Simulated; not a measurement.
**Run report: SiNH5, geometry relaxation**

The run: geometry relaxation of SiNH5. Method and program: RKS PBE0-D4/def2-TZVP.

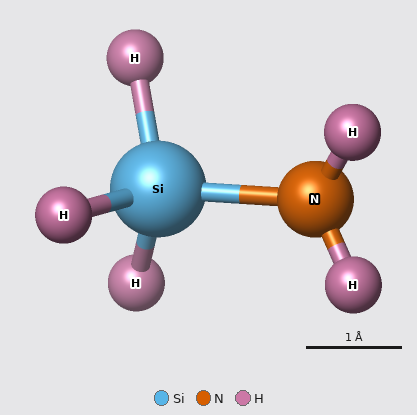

Figure 1. The input geometry (ball-and-stick view, seen at a tilt).

### The input
```yaml
crystal:
  periodic: [false, false, false]
  atoms:
    - {symbol: Si, position_ang: [-0.590562, -0.883005, 1.343083]}
    - {symbol: N, position_ang: [1.076805, -0.505371, 1.132862]}
    - {symbol: H, position_ang: [-1.342003, 0.397376, 1.394651]}
    - {symbol: H, position_ang: [-1.022331, -1.692224, 0.174580]}
    - {symbol: H, position_ang: [-0.930433, -1.654741, 2.575790]}
    - {symbol: H, position_ang: [1.509663, 0.175205, 1.736767]}
    - {symbol: H, position_ang: [1.726359, -1.242337, 0.908843]}
basis:
  gaussian: {orbitals: def2-TZVP}
hamiltonian: {xc: pbe0, dispersion: d4}
relax: {f_tol: 0.005, max_steps: 200}
```

Run as:
```bash
dft run in.yaml --threads 4 --pin off --events-out ev --progress --plain --max-ram 9574MiB
```

### Output
```
Functional definition: PBE0
  name "PBE0"
  cite "Adamo & Barone, J. Chem. Phys. 110, 6158 (1999) doi:10.1063/1.478522"
  cite "Perdew, Burke & Ernzerhof, Phys. Rev. Lett. 77, 3865 (1996) doi:10.1103/PhysRevLett.77.3865"
  parent pbe
  parameter a = 0.25
  parameter kappa = 0.804
  parameter beta = 0.06672455060314922
  exchange = (1 - a)*pbe_x(kappa = kappa, mu = beta*pi^2/3) + a*exact_x
  correlation = pbe_c(beta = beta)
643 factors; their error is unknown
mean field evaluation 1: about -9439.5154 eV, gradient 5.6e1 eV
mean field evaluation 2: about -9432.0253 eV, gradient 7.7e1 eV
mean field evaluation 4: about -9445.2162 eV, gradient 1.1e0 eV
mean field evaluation 8: about -9445.2550 eV, gradient 2.3e-2 eV
mean field -9445.25501679 eV, -347.1067196434 hartree, gradient 4.9e-5 eV, S^2 0.000000; 0 other end points of the search recorded, 0 dependent functions left out
the calculation of the forces begins
reference -9445.25504378 eV, -347.1067206352 hartree; 13, 13 occupied and 85, 85 virtual orbitals, 643 factors
relax step   1: F+E_penalty+E_count = -9445.32437757 eV  Δ(F+E_penalty+E_count) = +0.000e0 eV  max|allowed force component| = 7.508e-2 eV/Å  Δτ_max = 0.0000 Å  (22 SCF iters, accepted)
these checks for a lower state are left out or cut short: starts, cluster_reference, orbital_swaps, neighbouring_geometries, increment
643 factors; their error is unknown
mean field evaluation 16: about -9445.2551 eV, gradient 1.2e-1 eV
mean field -9445.25514022 eV, -347.1067241791 hartree, gradient 8.8e-6 eV, S^2 0.000000; 0 other end points of the search recorded, 0 dependent functions left out
the calculation of the forces begins
reference -9445.25516719 eV, -347.1067251705 hartree; 13, 13 occupied and 85, 85 virtual orbitals, 643 factors
relax step   2: F+E_penalty+E_count = -9445.32450012 eV  Δ(F+E_penalty+E_count) = -1.226e-4 eV  max|allowed force component| = 3.138e-2 eV/Å  Δτ_max = 0.0043 Å  (21 SCF iters, accepted)
these checks for a lower state are left out or cut short: starts, cluster_reference, orbital_swaps, neighbouring_geometries, increment
643 factors; their error is unknown
mean field -9445.25514495 eV, -347.1067243530 hartree, gradient 1.4e-5 eV, S^2 0.000000; 0 other end points of the search recorded, 0 dependent functions left out
the calculation of the forces begins
reference -9445.25517193 eV, -347.1067253444 hartree; 13, 13 occupied and 85, 85 virtual orbitals, 643 factors
relax step   3: F+E_penalty+E_count = -9445.32451112 eV  Δ(F+E_penalty+E_count) = -1.100e-5 eV  max|allowed force component| = 2.254e-2 eV/Å  Δτ_max = 0.0016 Å  (21 SCF iters, accepted)
these checks for a lower state are left out or cut short: starts, cluster_reference, orbital_swaps, neighbouring_geometries, increment
643 factors; their error is unknown
mean field evaluation 32: about -9445.2552 eV, gradient 1.1e-5 eV
mean field -9445.25516447 eV, -347.1067250702 hartree, gradient 1.1e-5 eV, S^2 0.000000; 0 other end points of the search recorded, 0 dependent functions left out
the calculation of the forces begins
reference -9445.25519144 eV, -347.1067260615 hartree; 13, 13 occupied and 85, 85 virtual orbitals, 643 factors
relax step   4: F+E_penalty+E_count = -9445.32453677 eV  Δ(F+E_penalty+E_count) = -2.565e-5 eV  max|allowed force component| = 8.817e-3 eV/Å  Δτ_max = 0.0009 Å  (19 SCF iters, accepted)
these checks for a lower state are left out or cut short: starts, cluster_reference, orbital_swaps, neighbouring_geometries, increment
643 factors; their error is unknown
mean field -9445.25517698 eV, -347.1067255302 hartree, gradient 8.9e-6 eV, S^2 0.000000; 0 other end points of the search recorded, 0 dependent functions left out
the calculation of the forces begins
reference -9445.25520396 eV, -347.1067265217 hartree; 13, 13 occupied and 85, 85 virtual orbitals, 643 factors
relax step   5: F+E_penalty+E_count = -9445.32454771 eV  Δ(F+E_penalty+E_count) = -1.094e-5 eV  max|allowed force component| = 1.936e-3 eV/Å  Δτ_max = 0.0030 Å  (29 SCF iters, accepted)
```

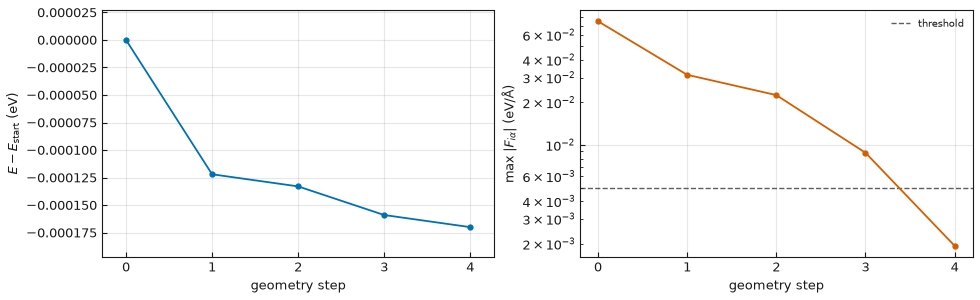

Figure 2. Progress of the relaxation, step by step (the first geometry is step 0 here and step 1 in the log). The energy falls by next to nothing (0.0 eV) in 4 geometry steps. The largest force component goes from 0.075 to 0.0019 eV/Å. The largest move after the best rigid fit is that of H5, 0.007 Å. By element the largest moves are H 0.007 Å, N 0.005 Å, Si 0.002 Å. (Atoms are counted from 1 in the order of the input.)

```
643 factors; their error is unknown
mean field -9445.25517698 eV, -347.1067255302 hartree, gradient 3.4e-5 eV, S^2 0.000000; 1 other end points of the search recorded, 0 dependent functions left out
the calculation of the forces begins
reference -9445.25520396 eV, -347.1067265217 hartree; 13, 13 occupied and 85, 85 virtual orbitals, 643 factors
Total energy: -9445.32457469 eV, -347.1092758488 hartree
Atom 0 at    -0.588648    -0.882913     1.343355 Å, force     0.001698    -0.000879     0.001936 eV/Å
Atom 1 at     1.077267    -0.507742     1.137065 Å, force     0.001873     0.001064    -0.001572 eV/Å
Atom 2 at    -1.341767     0.396715     1.396593 Å, force     0.000240     0.000388    -0.000169 eV/Å
Atom 3 at    -1.022162    -1.693514     0.176110 Å, force     0.000297     0.000031    -0.000398 eV/Å
Atom 4 at    -0.937065    -1.654893     2.574212 Å, force    -0.000656     0.000021    -0.000172 eV/Å
Atom 5 at     1.511505     0.177860     1.733752 Å, force    -0.001732    -0.000191     0.000276 eV/Å
Atom 6 at     1.728368    -1.240609     0.905490 Å, force    -0.001721    -0.000434     0.000099 eV/Å
Dipole moment:     0.262096    -0.024560     0.110692 e Å
```

### Trajectory as extended XYZ (Å, eV, eV/Å), 5 frames, from step=1 to step=5
```
7
Properties=species:S:1:pos:R:3:forces:R:3 step=1 energy=-9445.32438
Si   -0.5906   -0.8830    1.3431    0.0751   0.0221  -0.0188
N     1.0768   -0.5054    1.1329   -0.0328  -0.0102   0.0107
H    -1.3420    0.3974    1.3947   -0.0095  -0.0024   0.0081
H    -1.0223   -1.6922    0.1746   -0.0091  -0.0081   0.0047
H    -0.9304   -1.6547    2.5758   -0.0176  -0.0035   0.0015
H     1.5097    0.1752    1.7368   -0.0028  -0.0009  -0.0044
H     1.7264   -1.2423    0.9088   -0.0033   0.0030  -0.0019
7
Properties=species:S:1:pos:R:3:forces:R:3 step=2 energy=-9445.32450
Si   -0.5888   -0.8824    1.3424    0.0314   0.0072  -0.0041
N     1.0780   -0.5052    1.1329   -0.0278  -0.0097   0.0096
H    -1.3428    0.3966    1.3967    0.0000   0.0016  -0.0015
H    -1.0231   -1.6938    0.1762    0.0001   0.0005  -0.0021
H    -0.9342   -1.6542    2.5739   -0.0010  -0.0023   0.0036
H     1.5108    0.1758    1.7362   -0.0012   0.0006  -0.0032
H     1.7276   -1.2419    0.9082   -0.0014   0.0020  -0.0023
7
Properties=species:S:1:pos:R:3:forces:R:3 step=3 energy=-9445.32451
Si   -0.5885   -0.8825    1.3427    0.0041  -0.0007   0.0024
N     1.0779   -0.5060    1.1343   -0.0225  -0.0061   0.0047
H    -1.3423    0.3975    1.3967    0.0064  -0.0118  -0.0016
H    -1.0225   -1.6942    0.1754    0.0033   0.0083   0.0101
H    -0.9351   -1.6549    2.5749    0.0027   0.0082  -0.0133
H     1.5106    0.1768    1.7356    0.0037  -0.0032  -0.0036
H     1.7274   -1.2418    0.9070    0.0024   0.0054   0.0014
7
Properties=species:S:1:pos:R:3:forces:R:3 step=4 energy=-9445.32454
Si   -0.5881   -0.8826    1.3429   -0.0088  -0.0014   0.0001
N     1.0774   -0.5062    1.1345    0.0020  -0.0020   0.0039
H    -1.3419    0.3968    1.3965    0.0004  -0.0009   0.0001
H    -1.0222   -1.6935    0.1760    0.0002   0.0005   0.0009
H    -0.9351   -1.6546    2.5743    0.0005   0.0012  -0.0018
H     1.5103    0.1767    1.7354    0.0032  -0.0009  -0.0029
H     1.7272   -1.2416    0.9070    0.0025   0.0036  -0.0003
7
Properties=species:S:1:pos:R:3:forces:R:3 step=5 energy=-9445.32455
Si   -0.5886   -0.8829    1.3434    0.0017  -0.0009   0.0019
N     1.0773   -0.5077    1.1371    0.0019   0.0011  -0.0016
H    -1.3418    0.3967    1.3966    0.0002   0.0004  -0.0002
H    -1.0222   -1.6935    0.1761    0.0003   0.0000  -0.0004
H    -0.9371   -1.6549    2.5742   -0.0007   0.0000  -0.0002
H     1.5115    0.1779    1.7338   -0.0017  -0.0002   0.0003
H     1.7284   -1.2406    0.9055   -0.0017  -0.0004   0.0001
```

### Results in brief

- outcome: converged
- total energy: −9445.3246 eV
- mean-field energy: −9445.2552 eV
- dispersion energy: −0.0694 eV
- SCF solution under orbital rotations: stable
- largest force (length of the vector) at the end: 0.003 eV/Å
- dipole moment: 1.37 D
- hardware: 4 threads of Arm Neoverse V1, 23 GiB of memory available, shared host
- wall time: 3.2 s (CPU time 11 s)
- peak memory: 0.54 GiB
